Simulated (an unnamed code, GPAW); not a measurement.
**CdClF (model structure) sheet: optical absorption**

Aim: how much light one layer of CdClF (model structure) absorbs, and at which energies. The cell was made here by substitution or stacking, whether or not such a phase is known. The cell is first relaxed with the unnamed code.

Method: DFT, revPBE, plane-wave PAW (GPAW data sets), scalar-relativistic, RPA, optical limit, in GPAW 26.7.0.

## (1) The structure

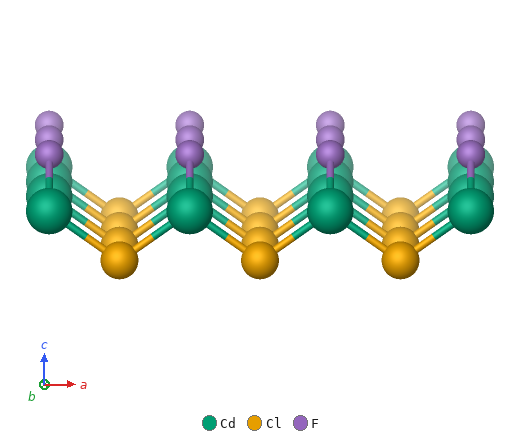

The starting structure, seen nearly edge on (cadmium teal, chlorine orange, fluorine purple). 3×3×1 cells are drawn. Some periodic images of atoms are drawn too.

The cell holds 3 atoms: 1 Cd, 1 Cl and 1 F. Its edges and angles: a = 3.603 Å, b = 3.603 Å, c = 28.881 Å, α = 90.0°, β = 90.0°, γ = 90.0°. The Cl of the upper face replaced by F in a single layer of CdCl2. Vacuum lies along c. The height across the vacuum is the one that the program set for its solve, not the one typed.

## (2) Relaxation

The structure was built or cut out here, so it is relaxed before any spectrum is computed.

This step: DFT, revPBE, plane-wave PAW, default files, scalar-relativistic, relaxation (unnamed code).

Contents of input.yaml:

```yaml
crystal:
  lattice:
    - [3.60258843, 0.0, 0.0]
    - [0.0, 3.60258843, 0.0]
    - [0.0, 0.0, 18.87485745]
  atoms:
    - { symbol: Cd, position: [0.0, 0.0, 0.5] }
    - { symbol: Cl, position: [0.5, 0.0, 0.43270721] }
    - { symbol: F, position: [0.0, 0.5, 0.56729279] }
  periodic: [true, true, false]
kpoints:
  mp_grid: { grid: [6, 6, 1] }
scf:
  occupations: { method: fermi_dirac, width: 0.05 }
hamiltonian:
  xc: revpbe
output:
  forces: true
  stress: true
relax:
  f_tol: 0.02
  max_steps: 50
  cell: {}
```

Launch:

```bash
$ dft run input.yaml --threads 1 --pin off --max-ram 4096MiB --backend cpu --events-out ev --progress --plain --runs-dir out
```

Numbers of over 12 decimals in the logs are rounded to 6 here.

The log of the run:

```text
Warning: crystal.periodic: the lattice vector that does not repeat stood 0.000° off the slab's normal, 18.875 Å along it as the deck builds it. The run solves the slab on a vector along the normal, 28.881 Å long, with every atom where it was (on the deck's vector they left 16.33 Å outside them, and the widest stretch free of ions among them is 1.27 Å). A fractional position that the run reports is one of the run's ce [...]
crystal.periodic: the lattice vector that does not repeat stood 0.000° off the slab's normal, 18.875 Å along it as the deck builds it. The run solves the slab on a vector along the normal, 28.881 Å long, with every atom where it was (on the deck's vector they left 16.33 Å outside them, and the widest stretch free of ions among them is 1.27 Å). A fractional position that the run reports is one of the run's cell, which [...]
Engine: dft, aarch64-unknown-linux-gnu
Pseudopotentials: kind: paw
Pseudopotential: Cd, paw, valence charge 20, recommended cutoff 420 eV (normal), Cd.paw
Pseudopotential: Cl, paw, valence charge 7, recommended cutoff 420 eV (normal), Cl.paw
Pseudopotential: F, paw, valence charge 7, recommended cutoff 420 eV (normal), F.paw
Functional definition: revPBE
  parameter kappa = 1.245
  parameter beta = 0.066725
  exchange = pbe_x(kappa = kappa, mu = beta*pi^2/3)
  correlation = pbe_c(beta = beta)
Crystal: 3 atoms, lattice volume = 374.831 Å³
Basis set: ecut = 420 eV, 7265 PW (Γ), exchange–correlation on 50×50×400 points (8 copies of the dense FFT grid, shifted against one another)
Bands: 21, of which v1, the nominal top of the filled ones, is band 17 counted from 1 (16 counted from 0)
Symmetry: 4 space group operations
Space group: Pmm2 (ITA 25), of the structure as read, at distance tolerance 7.2e-5 Å
k-points: 16 of 36
Non-local potential: Cd, projectors of the file, l = 0: 3, l = 1: 2, l = 2: 2, l = 3: 1
Non-local potential: Cl, projectors of the file, l = 0: 2, l = 1: 2, l = 2: 2
Non-local potential: F, projectors of the file, l = 0: 2, l = 1: 2, l = 2: 1
PAW form: soft (Blöchl's): semilocal exchange-correlation on the pseudo side does not see the compensation charge
PAW frozen core: Cd, regenerated for the run's functional, and the local potential with it (the file was generated under x = pbe(κ = 0.804, μ = 0.219515), c = pbe(β = 0.066725))
PAW frozen core: Cl, regenerated for the run's functional, and the local potential with it (the file was generated under x = pbe(κ = 0.804, μ = 0.219515), c = pbe(β = 0.066725))
PAW frozen core: F, regenerated for the run's functional, and the local potential with it (the file was generated under x = pbe(κ = 0.804, μ = 0.219515), c = pbe(β = 0.066725))
PAW one-centre angular grid: Cd, 590 points (default); XC on 64 Gauss nodes
PAW one-centre angular grid: Cl, 110 points (default); XC on 64 Gauss nodes
PAW one-centre angular grid: F, 110 points (default); XC on 64 Gauss nodes
Initial density: superposition of atomic densities (neutral atoms: chi_scale 0, normalization atom), corrected by the library's trained network
Initial wavefunctions: pseudopotential atomic-orbital guess
Functional: x = revpbe(κ = 1.245, μ = 0.219515), c = pbe(β = 0.066725)
SCF iter   1: F=—  HF=-10153.260912 eV  |F-HF|=—  |Δ(HF+E_count)|=         —  Δρ=1.92e-3  dr2=1.39e-2  ethr=1.77e-3  ⟨swp⟩=12.6  Hψ=2549  notcnv=0
preconditioner: auto → Resta (q_TF=auto, 1.829 Å⁻¹)  ε∞=1.5  [insulator: Δε(μ)=4.191 eV  Ē_g=13.475 eV  σ=0.050 eV  W_gap=1.00  n_scr=36 (ndim 8)  ℏωp=9.8 eV  f_vac=0.816  D(μ)=0.00/eV (n_scr^D=0)  ε∞_Penn≈1.5  vacuum switching on, ρ_ref=1.3e-2 e/Å³]
SCF iter   2: F=—  HF=-10153.261664 eV  |F-HF|=—  |Δ(HF+E_count)|=   7.53e-4  Δρ=1.46e-3  dr2=5.45e-3  ethr=4.08e-5  ⟨swp⟩=3.1  Hψ=860  notcnv=0
SCF iter   3: F=—  HF=-10153.260690 eV  |F-HF|=—  |Δ(HF+E_count)|=   9.75e-4  Δρ=3.76e-4  dr2=5.69e-4  ethr=1.60e-5  ⟨swp⟩=2.3  Hψ=614  notcnv=0
SCF iter   4: F=—  HF=-10153.260978 eV  |F-HF|=—  |Δ(HF+E_count)|=   2.88e-4  Δρ=1.31e-4  dr2=9.00e-5  ethr=1.67e-6  ⟨swp⟩=3.4  Hψ=660  notcnv=0
SCF iter   5: F=—  HF=-10153.260925 eV  |F-HF|=—  |Δ(HF+E_count)|=   5.27e-5  Δρ=5.31e-5  dr2=9.97e-6  ethr=2.65e-7  ⟨swp⟩=2.9  Hψ=622  notcnv=0
SCF iter   6: F=—  HF=-10153.260936 eV  |F-HF|=—  |Δ(HF+E_count)|=   1.14e-5  Δρ=1.43e-5  dr2=6.59e-7  ethr=2.93e-8  ⟨swp⟩=2.9  Hψ=724  notcnv=0
SCF iter   7: F=-10153.260937 eV  HF=-10153.260937 eV  |F-HF|=1.29e-7  |Δ(HF+E_count)|=   1.90e-7  Δρ=4.51e-6  dr2=5.02e-8  ethr=2.94e-10  ⟨swp⟩=7.0  Hψ=1529  notcnv=0
SCF 1 converged in 7 iterations: F = -10153.260937 eV  dr2 = 5.02e-8
  greatest PAW one-centre occupation: 1.000 electrons in one spin orbital (limit 2), on the Cd atom at site 0 (counted from 0), in its partial waves of l = 1
relax step   1: F+E_penalty+E_count = -10153.26093676 eV  Δ(F+E_penalty+E_count) = +0.000e0 eV  max|allowed force component| = 4.426e0 eV/Å  Δτ_max = 0.0000 Å  P = +7.867 N/m  Ω = 374.831 Å³  fix = [c, alpha, beta]  reactions: c +0.000 N/m  (7 SCF iters, dr2 threshold 1.00e-7 eV, accepted)
Crystal: 3 atoms, lattice volume = 401.517 Å³
Basis set: ecut = 420 eV, 7829 PW (Γ), exchange–correlation on 50×50×400 points (8 copies of the dense FFT grid, shifted against one another)
Initial density: handed on by an earlier stage of this run
Initial wavefunctions: those handed on with the density
iter 1 solved again at ethr=5.75e-4 eV; its pass at ethr=3.10e-3 eV (dr2=1.95e-1 eV) is discarded
SCF iter   1: F=—  HF=-10154.177260 eV  |F-HF|=—  |Δ(HF+E_count)|=         —  Δρ=3.93e-3  dr2=1.97e-1  ethr=5.75e-4  ⟨swp⟩=2.0  Hψ=2581  notcnv=0
preconditioner: auto → Resta (q_TF=auto, 1.808 Å⁻¹)  ε∞=1.5  [insulator: Δε(μ)=3.933 eV  Ē_g=12.946 eV  σ=0.050 eV  W_gap=1.00  n_scr=40 (ndim 8)  ℏωp=9.4 eV  f_vac=0.815  D(μ)=0.00/eV (n_scr^D=0)  ε∞_Penn≈1.5  vacuum switching on, ρ_ref=1.2e-2 e/Å³]
SCF iter   2: F=—  HF=-10154.137079 eV  |F-HF|=—  |Δ(HF+E_count)|=   4.02e-2  Δρ=4.48e-3  dr2=6.14e-2  ethr=5.75e-4  ⟨swp⟩=5.4  Hψ=886  notcnv=0
SCF iter   3: F=—  HF=-10154.123808 eV  |F-HF|=—  |Δ(HF+E_count)|=   1.33e-2  Δρ=1.03e-3  dr2=4.63e-3  ethr=1.81e-4  ⟨swp⟩=3.1  Hψ=732  notcnv=0
SCF iter   4: F=—  HF=-10154.123256 eV  |F-HF|=—  |Δ(HF+E_count)|=   5.53e-4  Δρ=4.03e-4  dr2=4.96e-4  ethr=1.36e-5  ⟨swp⟩=2.8  Hψ=675  notcnv=0
SCF iter   5: F=—  HF=-10154.123364 eV  |F-HF|=—  |Δ(HF+E_count)|=   1.08e-4  Δρ=1.37e-4  dr2=4.86e-5  ethr=1.46e-6  ⟨swp⟩=2.2  Hψ=559  notcnv=0
SCF iter   6: F=—  HF=-10154.123327 eV  |F-HF|=—  |Δ(HF+E_count)|=   3.64e-5  Δρ=5.05e-5  dr2=9.02e-6  ethr=1.43e-7  ⟨swp⟩=2.9  Hψ=617  notcnv=0
[...]
SCF iter   7: F=-10154.235671 eV  HF=-10154.235671 eV  |F-HF|=8.24e-8  |Δ(HF+E_count)|=   9.20e-7  Δρ=4.36e-6  dr2=4.50e-8  ethr=8.82e-10  ⟨swp⟩=5.8  Hψ=1381  notcnv=0
SCF 3 converged in 7 iterations: F = -10154.235671 eV  dr2 = 4.50e-8
relax step   3: F+E_penalty+E_count = -10154.23567073 eV  Δ(F+E_penalty+E_count) = -1.123e-1 eV  max|allowed force component| = 3.301e-1 eV/Å  Δτ_max = 0.0428 Å  P = +1.090 N/m  Ω = 418.987 Å³  energy of the carried Pulay correction = -9.221e-3 eV  fix = [c, alpha, beta]  reactions: c +0.000 N/m  (7 SCF iters, dr2 threshold 3.00e-7 eV, accepted)
[... from here on, the SCF cycles and remarks between the steps are left out ...]
relax step   4: F+E_penalty+E_count = -10154.25828297 eV  Δ(F+E_penalty+E_count) = -2.261e-2 eV  max|allowed force component| = 3.495e-3 eV/Å  Δτ_max = 0.0235 Å  P = +0.203 N/m  Ω = 434.060 Å³  energy of the carried Pulay correction = -1.214e-2 eV  fix = [c, alpha, beta]  reactions: c +0.000 N/m  (6 SCF iters, dr2 threshold 3.00e-7 eV, accepted)
relax step   5: F+E_penalty+E_count = -10154.25915369 eV  Δ(F+E_penalty+E_count) = -8.707e-4 eV  max|allowed force component| = 3.688e-2 eV/Å  Δτ_max = 0.0099 Å  P = -0.004 N/m  Ω = 438.776 Å³  energy of the carried Pulay correction = -1.303e-2 eV  fix = [c, alpha, beta]  reactions: c +0.000 N/m  (6 SCF iters, dr2 threshold 2.06e-7 eV, accepted)
relax step   6: F+E_penalty+E_count = -10154.25933264 eV  Δ(F+E_penalty+E_count) = -1.790e-4 eV  max|allowed force component| = 9.709e-3 eV/Å  Δτ_max = 0.0104 Å  P = +0.017 N/m  Ω = 439.784 Å³  energy of the carried Pulay correction = -1.322e-2 eV  fix = [c, alpha, beta]  reactions: c +0.000 N/m  (6 SCF iters, dr2 threshold 8.50e-8 eV, accepted)
relax step   7: F+E_penalty+E_count = -10154.30772593 eV  Δ(F+E_penalty+E_count) = -4.839e-2 eV  max|allowed force component| = 1.003e-2 eV/Å  Δτ_max = 0.0000 Å  P = +0.611 N/m  Ω = 439.784 Å³  fix = [c, alpha, beta]  reactions: c +0.000 N/m  stress off target by 8.34e-1 N/m on what of the cell is left free  SCF on the basis re-selected at this cell (its energy is not comparable with the rows above)  (9 SCF iters)
relax step   8: F+E_penalty+E_count = -10154.32005758 eV  Δ(F+E_penalty+E_count) = -1.233e-2 eV  max|allowed force component| = 1.619e-2 eV/Å  Δτ_max = 0.0363 Å  P = +0.285 N/m  Ω = 453.215 Å³  energy of the carried Pulay correction = -2.903e-3 eV  fix = [c, alpha, beta]  reactions: c +0.000 N/m  (7 SCF iters, dr2 threshold 3.00e-7 eV, accepted)
relax step   9: F+E_penalty+E_count = -10154.32197686 eV  Δ(F+E_penalty+E_count) = -1.919e-3 eV  max|allowed force component| = 1.282e-2 eV/Å  Δτ_max = 0.0511 Å  P = -0.009 N/m  Ω = 469.506 Å³  energy of the carried Pulay correction = -7.529e-3 eV  fix = [c, alpha, beta]  reactions: c +0.000 N/m  (7 SCF iters, dr2 threshold 2.79e-7 eV, accepted)
relax step  10: F+E_penalty+E_count = -10154.33124157 eV  Δ(F+E_penalty+E_count) = -9.265e-3 eV  max|allowed force component| = 1.344e-2 eV/Å  Δτ_max = 0.0000 Å  P = +0.041 N/m  Ω = 469.506 Å³  fix = [c, alpha, beta]  reactions: c +0.000 N/m  stress off target by 6.61e-2 N/m on what of the cell is left free  SCF on the basis re-selected at this cell (its energy is not comparable with the rows above)  (8 SCF iters)
relax step  11: F+E_penalty+E_count = -10154.33097280 eV  Δ(F+E_penalty+E_count) = +2.688e-4 eV  max|allowed force component| = 5.605e-3 eV/Å  Δτ_max = 0.0100 Å  P = -0.007 N/m  Ω = 472.369 Å³  energy of the carried Pulay correction = -5.382e-4 eV  fix = [c, alpha, beta]  reactions: c +0.000 N/m  (7 SCF iters, dr2 threshold 6.94e-9 eV, accepted)
iter 1 solved again at ethr=3.19e-6 eV; its pass at ethr=3.10e-3 eV (dr2=1.08e-3 eV) is discarded
SCF iter   1: F=—  HF=-10154.331513 eV  |F-HF|=—  |Δ(HF+E_count)|=         —  Δρ=1.88e-5  dr2=2.35e-7  ethr=3.19e-6  ⟨swp⟩=3.9  Hψ=3255  notcnv=0
eigensolver tolerance schedule: the retry pair's looser diagonalisation over-reported the residual by 4610.93 of it (diagonalisation noise at an unbounded share of the residual, at the tolerance the schedule requests for it); recorded, not acted on — ethr = c·dr2/N_el stays at c = 1.0e-1
preconditioner: auto → Resta (q_TF=auto, 1.760 Å⁻¹)  ε∞=1.5  [insulator: Δε(μ)=3.242 eV  Ē_g=12.752 eV  σ=0.050 eV  W_gap=1.00  n_scr=48 (ndim 8)  ℏωp=8.7 eV  f_vac=0.826  D(μ)=0.00/eV (n_scr^D=0)  ε∞_Penn≈1.5  vacuum switching on, ρ_ref=1.2e-2 e/Å³]
SCF iter   2: F=—  HF=-10154.331494 eV  |F-HF|=—  |Δ(HF+E_count)|=   1.84e-5  Δρ=8.99e-6  dr2=1.30e-7  ethr=6.91e-10  ⟨swp⟩=4.3  Hψ=910  notcnv=0
SCF iter   3: F=—  HF=-10154.331531 eV  |F-HF|=—  |Δ(HF+E_count)|=   3.67e-5  Δρ=5.37e-6  dr2=2.59e-8  ethr=3.82e-10  ⟨swp⟩=2.1  Hψ=535  notcnv=0
SCF iter   4: F=—  HF=-10154.331556 eV  |F-HF|=—  |Δ(HF+E_count)|=   2.52e-5  Δρ=6.76e-7  dr2=3.00e-9  ethr=7.63e-11  ⟨swp⟩=2.8  Hψ=612  notcnv=0
SCF iter   5: F=—  HF=-10154.331557 eV  |F-HF|=—  |Δ(HF+E_count)|=   4.80e-7  Δρ=2.61e-7  dr2=1.48e-10  ethr=8.83e-12  ⟨swp⟩=2.9  Hψ=465  notcnv=0
SCF iter   6: F=-10154.331557 eV  HF=-10154.331557 eV  |F-HF|=9.49e-8  |Δ(HF+E_count)|=   1.83e-7  Δρ=1.14e-7  dr2=1.78e-11  ethr=1.00e-12  ⟨swp⟩=6.8  Hψ=2135  notcnv=0
SCF 12 converged in 6 iterations: F = -10154.331557 eV  dr2 = 1.78e-11
relax step  12: F+E_penalty+E_count = -10154.33155687 eV  Δ(F+E_penalty+E_count) = -5.841e-4 eV  max|allowed force component| = 5.563e-3 eV/Å  Δτ_max = 0.0000 Å  P = -0.005 N/m  Ω = 472.369 Å³  fix = [c, alpha, beta]  reactions: c +0.000 N/m  stress off target by 1.84e-2 N/m on what of the cell is left free  SCF on the basis re-selected at this cell (its energy is not comparable with the rows above)  (6 SCF iters)
basis re-selected at this cell: Δ(F+E_penalty+E_count) = -5.841e-4 eV, ΔP = +0.003 N/m vs the last step (what re-selecting the basis moved, of the pressure what is left beyond the Pulay correction that the steps carried, after the strain that the cell walked since its last selection, with what the two solves' SCF thresholds leave and, on support functions, any second-order correction that the steps lacked; it is no m [...]
SCF converged after 6 iterations
Free energy (F): -10154.331557 eV
Harris-Foulkes:  -10154.331557 eV  (|F-HF|=9.49e-8)
Internal energy: -10154.331557 eV  (E = F + TS)
E sigma→0 (E₀):  -10154.331557 eV
Fermi energy:    -5.958433 eV
--- Per-component energies (eV) ---
  E_band       = -971.008770
  E_kinetic    = 870.337937
  E_local      = -44701.187934  (includes V_loc(G=0)·N_el)
  E_nonlocal   = 135.730516
  E_hartree    = 21886.459353
  E_xc         = -362.804009
  E_vxc        = -443.422036  (∫ρ·V_xc dr)
  E_paw        = -4954.423084  (= ΣΔE_a)
  E_vpaw       = -605.388383  (= ΣTr[D̂ρ^β])
  E_aug_tail   = 0.002150  (compensation charges beyond the density's cutoff)
  E_ewald      = 16971.681805
  E_core_change = -0.128291  (= ΣΔE_core)
  E_smearing   = -0.000000  (= −TS)
  E_closure    = 0.000000  (closes the sum)
  Σ components = -10154.331557   (vs F -10154.331557, Δ=0.00e0)
--- Forces (eV/Å), atoms counted from 1 ---
  atom   1  Cd     0.00000000     0.00000000     0.00262645
  atom   2  Cl     0.00000000     0.00000000     0.00293613
  atom   3  F      0.00000000     0.00000000    -0.00556360
  max |Σ_I F_I| component: 1.02e-6 eV/Å
--- 2D stress c σ (N/m, compression-positive) ---
        0.009234       0.000000       0.000000
        0.000000      -0.018436       0.000000
        0.000000       0.000000       0.000000
  P = ½ c Tr σ = -0.0046 N/m
--- Relaxed structure (9 steps of the walk, 9 accepted, 3 SCFs on fresh bases) ---
  F+E_penalty+E_count = -10154.33155687 eV   max|allowed force component| = 5.563e-3 eV/Å   (the final SCF, on the basis selected at the relaxed cell)
  cell:  # Å, volume = 472.3695 Å³
    - [4.211946, 0.0, 0.0]
    - [0.0, 3.883232, 0.0]
    - [0.0, 0.0, 28.880567]
  atoms:
    - { symbol: Cd, position: [0.0, 0.0, 0.331300] }
    - { symbol: Cl, position: [0.5, 0.0, 0.283247] }
    - { symbol: F, position: [0.0, 0.5, 0.365776] }
```

Run time: 2.2 min. Hardware: 1 thread of Arm Neoverse V1, shared host; peak memory 0.56 GiB.

With the open boundary the program solves in a cell lengthened to 28.9 Å along the normal; volumes below are of that cell.

Step by step:

| step | energy less that of the first step (eV) | largest force component (eV/Å) | volume (Å³) |
| --- | --- | --- | --- |
| 1 | 0.0000 | 4.4262 | 374.83 |
| 2 | -0.8624 | 1.1931 | 401.52 |
| 3 | -0.9747 | 0.3301 | 418.99 |
| 4 | -0.9973 | 0.0035 | 434.06 |
| 5 | -0.9982 | 0.0369 | 438.78 |
| 6 | -0.9984 | 0.0097 | 439.78 |
| 7* | -1.0468 | 0.0100 | 439.78 |
| 8 | -1.0591 | 0.0162 | 453.21 |
| 9 | -1.0610 | 0.0128 | 469.51 |
| 10* | -1.0703 | 0.0134 | 469.51 |
| 11 | -1.0700 | 0.0056 | 472.37 |
| 12* | -1.0706 | 0.0056 | 472.37 |

Relaxation steps marked * repeat the geometry before them on a plane-wave basis chosen anew for their cell, so energy and pressure can jump there.

The run keeps the 4 symmetry operations that it works with, so distortions that break them were not tested.

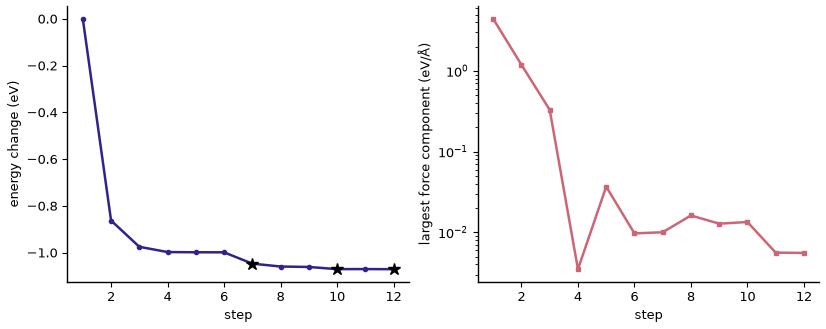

Energy and largest force along the relaxation. Stars mark steps on a basis chosen anew.

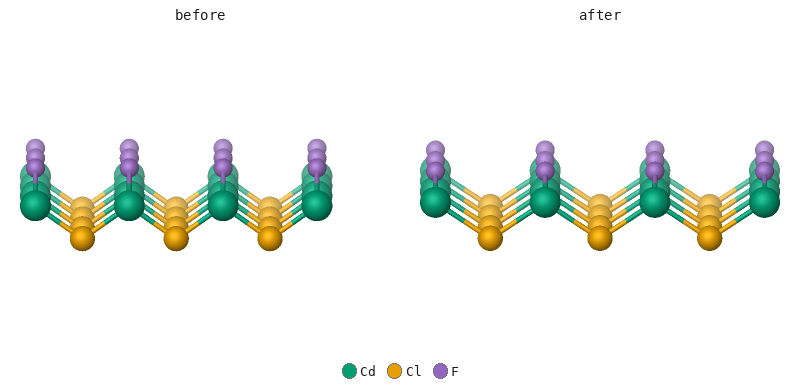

The structure before and after the relaxation, drawn at the same scale.

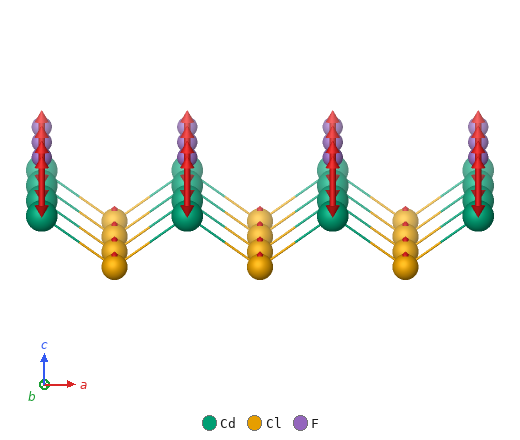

Displacements in the relaxation, exaggerated, measured against the changing cell; the longest in the cell stands for 0.14 Å. 3×3×1 cells are drawn. Some periodic images of atoms are drawn too.

| cell as run | before | after | change |
| --- | --- | --- | --- |
| a (Å) | 3.603 | 4.212 | +16.9 % |
| b (Å) | 3.603 | 3.883 | +7.8 % |

The atoms that moved most (Å, along periodic axes as changes of fractional coordinates times the final cell, across vacuum about the mean position):

| atom | dx | dy | dz | length |
| --- | --- | --- | --- | --- |
| F3 | 0.000 | 0.000 | -0.144 | 0.144 |
| Cd1 | 0.000 | 0.000 | 0.131 | 0.131 |
| Cl2 | 0.000 | 0.000 | 0.013 | 0.013 |

Final coordinates:

```cif
data_structure
_symmetry_space_group_name_H-M 'P 1'
_symmetry_Int_Tables_number 1
_cell_length_a 4.2119
_cell_length_b 3.8832
_cell_length_c 28.8806
_cell_angle_alpha 90.000
_cell_angle_beta 90.000
_cell_angle_gamma 90.000
_cell_volume 472.37
loop_
_atom_site_label
_atom_site_type_symbol
_atom_site_fract_x
_atom_site_fract_y
_atom_site_fract_z
_atom_site_occupancy
Cd1 Cd 0.00000 0.00000 0.33130 1
Cl2 Cl 0.50000 0.00000 0.28325 1
F3 F 0.00000 0.50000 0.36578 1
```

The relaxation ends with a largest force component of 0.0056 eV/Å.

(Part 1 of 2 ends here.)

[Machine, clock and banner lines and Python warnings are left out of the logs.]

[Logs are printed without paths, hosts, clocks, repeated set-up lines and the standing remarks that a program may print on its own settings, such as how far it seeks lower states.]

[Hosts, paths, dates, database ids (printed as entryN), source tags and the programs' standing remarks are cut or masked in the printed files.]
